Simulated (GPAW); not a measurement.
# Electron bands of PbSe

Clausthalite (PbSe), cubic, space group Fm3̄m (No. 225); a = 6.121 Å. The plot shows bands taken from a PBE calculation by GPAW (a plane-wave cutoff of 450 eV). Dots are the computed points. Zero is the top of the valence band.

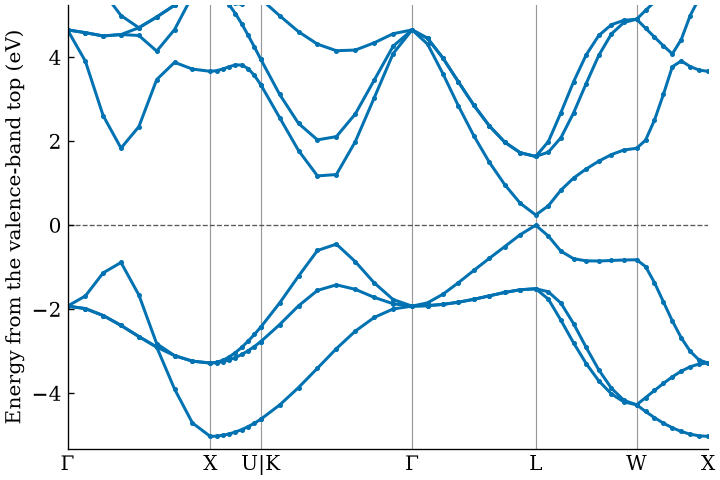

**Where on the path does the valence band peak?** At L.

**Where does the lowest empty state lie?** At L.

**Is the gap on this path direct, and how large is it?** Direct, 0.24 eV.

The run leaves out spin–orbit coupling, which for Pb splits and shifts bands noticeably.

Wall times in the study that this comes from, which may hold more runs than are used here (GPAW, PBE, PbSe, 2 atoms, cutoff 450 eV), all on 4 MPI ranks of Intel Xeon Platinum 8488C (Sapphire Rapids), shared host:

| run | k-mesh | wall time |
| --- | --- | --- |
| SCF | 6×6×6 | 5.4 s |
| bands | – | 7.9 s |

Each time is that of one step. Some steps read the files of earlier runs, which need not all be listed here.
